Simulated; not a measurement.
# What a change does: single-point calculation on Si

System: Si (4 atoms in the cell).
Method of the first run: DFT PBEsol, scalar-relativistic, plane waves, PAW, PAW set soft_1, no spin polarisation.

The structure derives from a Materials Project entry. Text and figures count atoms from 1; the logs count them from 0 in places.

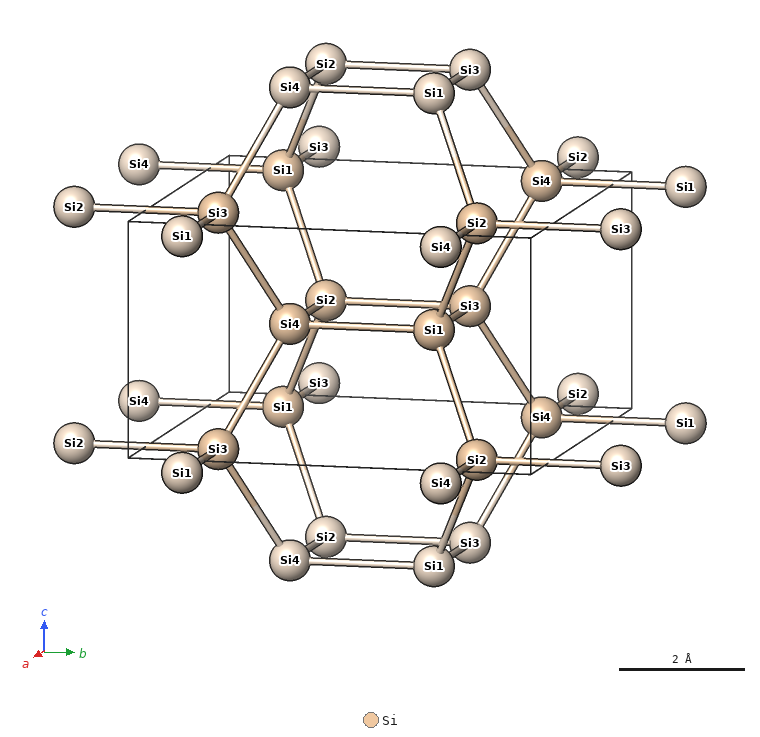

Figure 1. The structure as given in the input (ball-and-stick view of the cell 2 times as large as that of the calculation, set on its symmetry axes, seen slightly off an axis; neighbours outside the cell are drawn fainter; atoms are numbered from 1 in the order of the input). Near neighbours in the crystal (not all of them lie inside the picture): Si has 4 Si at 2.34 to 2.38 Å.

### Input, the first run
```yaml
crystal:
  lattice:
    - [-3.3221878747, 3.3221878747, 1.9186812134]
    - [3.3221878747, -3.3221878747, 1.9186812134]
    - [3.3221878747, 3.3221878747, -1.9186812134]
  atoms:
    - { symbol: Si, position: [0.1787304307, 0.1787304307, 0.3574608613] }
    - { symbol: Si, position: [0.8212695693, 0.8212695693, 0.6425391387] }
    - { symbol: Si, position: [0.1787304307, 0.8212695693, 0.0] }
    - { symbol: Si, position: [0.8212695693, 0.1787304307, 0.0] }
basis:
  ecutwfc: 420
kpoints:
  mp_grid: { grid: [10, 10, 10] }
hamiltonian:
  xc: pbesol
  pseudopotentials: { kind: paw, paw: { folder: soft_1 } }
scf:
  occupations: { method: gaussian, width: 0.03 }
output:
  forces: true
  stress: true
  eigenvalues: true
```

Launched with:
```bash
dft run input.yaml --threads 1 --pin off --max-ram 2048MiB --backend cpu --events-out ev --progress --plain --runs-dir out
```

Hardware: 1 thread of Intel Xeon @ 2.90GHz (Ice Lake), 32 GiB of memory available, shared host.

### Output, shortened to warnings, some set-up lines, iterations and results (the first run)
```
Warning: [file] the record states the generating functional pbe (its physics header spells it `PBE`), which answers neither for hamiltonian.xc's functional nor for the pbesol family's — results may be inconsistent (PPs are generated against a specific XC)
Basis set: ecut = 420 eV, 1655 PW (Γ), exchange–correlation on 72×72×72 points (8 copies of the dense FFT grid, shifted against one another)
Symmetry: 16 space group operations
k-points: 102 of 1000
Initial density: superposition of atomic densities (chi_scale 0.1, normalization cell)
[...]
SCF iter   1: F=—  HF=-2486.040718 eV  |F-HF|=—  |Δ(HF+E_count)|=         —  Δρ=4.48e-2  dr2=1.68e0  ethr=3.10e-3  ⟨swp⟩=7.5  Hψ=9958  notcnv=0
SCF iter   2: F=—  HF=-2485.595560 eV  |F-HF|=—  |Δ(HF+E_count)|=   4.45e-1  Δρ=1.88e-2  dr2=2.36e-1  ethr=3.10e-3  ⟨swp⟩=3.1  Hψ=3216  notcnv=0
SCF iter   3: F=—  HF=-2485.541590 eV  |F-HF|=—  |Δ(HF+E_count)|=   5.40e-2  Δρ=3.25e-3  dr2=1.50e-2  ethr=1.47e-3  ⟨swp⟩=3.0  Hψ=2286  notcnv=0
SCF iter   4: F=—  HF=-2485.537201 eV  |F-HF|=—  |Δ(HF+E_count)|=   4.39e-3  Δρ=6.98e-4  dr2=3.69e-4  ethr=9.36e-5  ⟨swp⟩=2.3  Hψ=2287  notcnv=0
SCF iter   5: F=—  HF=-2485.537180 eV  |F-HF|=—  |Δ(HF+E_count)|=   2.03e-5  Δρ=6.72e-5  dr2=2.28e-6  ethr=2.31e-6  ⟨swp⟩=2.6  Hψ=2058  notcnv=0
SCF iter   6: F=—  HF=-2485.537207 eV  |F-HF|=—  |Δ(HF+E_count)|=   2.68e-5  Δρ=8.28e-6  dr2=3.94e-8  ethr=6.25e-10  ⟨swp⟩=7.5  Hψ=7358  notcnv=0
SCF iter   7: F=-2485.537207 eV  HF=-2485.537207 eV  |F-HF|=9.89e-10  |Δ(HF+E_count)|=   4.70e-8  Δρ=1.05e-6  dr2=8.55e-10  ethr=2.46e-10  ⟨swp⟩=2.5  Hψ=4649  notcnv=0
SCF 1 converged in 7 iterations: F = -2485.537207 eV  dr2 = 8.55e-10
SCF converged after 7 iterations
Free energy (F): -2485.537207 eV
Harris-Foulkes:  -2485.537207 eV  (|F-HF|=9.89e-10)
Internal energy: -2485.537207 eV  (E = F + TS)
E sigma→0 (E₀):  -2485.537207 eV
Fermi energy:    5.921156 eV
--- Per-component energies (eV) ---
  E_band       = 9.025046
  E_kinetic    = 161.600456
  E_local      = -126.197228  (includes V_loc(G=0)·N_el)
  E_nonlocal   = 91.670291
  E_hartree    = 39.360504
  E_xc         = -223.125362
  E_vxc        = -190.480103  (∫ρ·V_xc dr)
  E_paw        = -1990.905049  (= ΣΔE_a)
  E_vpaw       = -6.289421  (= ΣTr[D̂ρ^β])
  E_aug_tail   = 0.000150  (compensation charges beyond the density's cutoff)
  E_ewald      = -438.067214
  E_core_change = 0.126243  (= ΣΔE_core)
  E_smearing   = -0.000000  (= −TS)
  E_closure    = 0.000000  (closes the sum)
  Σ components = -2485.537207   (vs F -2485.537207, Δ=0.00e0)
--- Forces (eV/Å), atoms counted from 1 ---
  atom   1  Si     0.00057577     0.00057577     0.00000000
  atom   2  Si    -0.00057577    -0.00057577     0.00000000
  atom   3  Si    -0.00057577     0.00057577     0.00000000
  atom   4  Si     0.00057577    -0.00057577    -0.00000000
  max |Σ_I F_I| component: 6.94e-18 eV/Å
--- Stress (GPa, compression-positive) ---
        0.008074       0.000000       0.000000
        0.000000       0.008074       0.000000
        0.000000       0.000000      -0.005514
  P = ⅓ Tr σ = 0.0035 GPa (0.035 kbar)
```

The input of the second run differs as follows (lines with − go, lines with + come):
```diff
-  mp_grid: { grid: [10, 10, 10] }
+  mp_grid: { grid: [12, 12, 12] }
+  write_density: true
+  write_potential: true
+  elf: true
+  volumetric_format: npy
```

Predict how the results change.

The free energy of the second run is 0.06 meV per atom lower, which measures how much it depends on this numerical setting. The gap on the mesh goes from 0.24 to 0.15 eV. The number of SCF iterations is the same. The irreducible k-points go from 102 to 163. On the same kind of shared host the second run took about 2.1 times as long.

### Output, shortened to warnings, some set-up lines, iterations and results (the second run)
```
Warning: [file] the record states the generating functional pbe (its physics header spells it `PBE`), which answers neither for hamiltonian.xc's functional nor for the pbesol family's — results may be inconsistent (PPs are generated against a specific XC)
Basis set: ecut = 420 eV, 1655 PW (Γ), exchange–correlation on 72×72×72 points (8 copies of the dense FFT grid, shifted against one another)
Symmetry: 16 space group operations
k-points: 163 of 1728
Initial density: superposition of atomic densities (chi_scale 0.1, normalization cell)
[...]
SCF iter   1: F=—  HF=-2486.040812 eV  |F-HF|=—  |Δ(HF+E_count)|=         —  Δρ=4.48e-2  dr2=1.68e0  ethr=3.10e-3  ⟨swp⟩=7.4  Hψ=15874  notcnv=0
SCF iter   2: F=—  HF=-2485.595825 eV  |F-HF|=—  |Δ(HF+E_count)|=   4.45e-1  Δρ=1.88e-2  dr2=2.36e-1  ethr=3.10e-3  ⟨swp⟩=3.1  Hψ=5144  notcnv=0
SCF iter   3: F=—  HF=-2485.541841 eV  |F-HF|=—  |Δ(HF+E_count)|=   5.40e-2  Δρ=3.25e-3  dr2=1.50e-2  ethr=1.47e-3  ⟨swp⟩=3.0  Hψ=3649  notcnv=0
SCF iter   4: F=—  HF=-2485.537457 eV  |F-HF|=—  |Δ(HF+E_count)|=   4.38e-3  Δρ=6.97e-4  dr2=3.68e-4  ethr=9.35e-5  ⟨swp⟩=2.2  Hψ=3629  notcnv=0
SCF iter   5: F=—  HF=-2485.537438 eV  |F-HF|=—  |Δ(HF+E_count)|=   1.94e-5  Δρ=6.72e-5  dr2=2.28e-6  ethr=2.30e-6  ⟨swp⟩=2.7  Hψ=3313  notcnv=0
SCF iter   6: F=—  HF=-2485.537465 eV  |F-HF|=—  |Δ(HF+E_count)|=   2.71e-5  Δρ=8.27e-6  dr2=3.87e-8  ethr=6.25e-10  ⟨swp⟩=11.7  Hψ=16743  notcnv=0
SCF iter   7: F=-2485.537465 eV  HF=-2485.537465 eV  |F-HF|=9.57e-10  |Δ(HF+E_count)|=   4.78e-8  Δρ=1.03e-6  dr2=8.28e-10  ethr=2.42e-10  ⟨swp⟩=6.2  Hψ=12056  notcnv=0
SCF 1 converged in 7 iterations: F = -2485.537465 eV  dr2 = 8.28e-10
SCF converged after 7 iterations
Free energy (F): -2485.537465 eV
Harris-Foulkes:  -2485.537465 eV  (|F-HF|=9.57e-10)
Internal energy: -2485.537465 eV  (E = F + TS)
E sigma→0 (E₀):  -2485.537465 eV
Entropy (-TS):   -0.000000 eV (-0.000 meV/atom)
Fermi energy:    5.880673 eV
--- Per-component energies (eV) ---
  E_band       = 9.023680
  E_kinetic    = 161.598801
  E_local      = -126.195338  (includes V_loc(G=0)·N_el)
  E_nonlocal   = 91.670458
  E_hartree    = 39.359294
  E_xc         = -223.125341
  E_vxc        = -190.479982  (∫ρ·V_xc dr)
  E_paw        = -1990.904518  (= ΣΔE_a)
  E_vpaw       = -6.288889  (= ΣTr[D̂ρ^β])
  E_aug_tail   = 0.000150  (compensation charges beyond the density's cutoff)
  E_ewald      = -438.067214
  E_core_change = 0.126243  (= ΣΔE_core)
  E_smearing   = -0.000000  (= −TS)
  E_closure    = 0.000000  (closes the sum)
  Σ components = -2485.537465   (vs F -2485.537465, Δ=0.00e0)
--- Forces (eV/Å), atoms counted from 1 ---
  atom   1  Si     0.00049908     0.00049908     0.00000000
  atom   2  Si    -0.00049908    -0.00049908     0.00000000
  atom   3  Si    -0.00049908     0.00049908     0.00000000
  atom   4  Si     0.00049908    -0.00049908     0.00000000
  max |Σ_I F_I| component: 6.29e-18 eV/Å
--- Stress (GPa, compression-positive) ---
        0.009265       0.000000       0.000000
        0.000000       0.009265       0.000000
        0.000000       0.000000      -0.009895
  P = ⅓ Tr σ = 0.0029 GPa (0.029 kbar)
```

### The two runs side by side

| quantity | the first run | the second run |
| --- | --- | --- |
| outcome | converged | converged |
| free energy per atom (eV) | −621.3843 | −621.3844 |
| gap on the mesh (eV) | 0.24 | 0.15 |
| pressure (GPa) | 0.00 | 0.00 |
| largest force (eV/Å) | 0.001 | 0.001 |
| SCF iterations | 7 | 7 |
| irreducible k-points | 102 | 163 |
| plane waves at Γ | 1655 | 1655 |
| wall time (shared host) | 7.3 s | 16 s |

For both runs: Warnings: the PAW datasets were made with another functional.
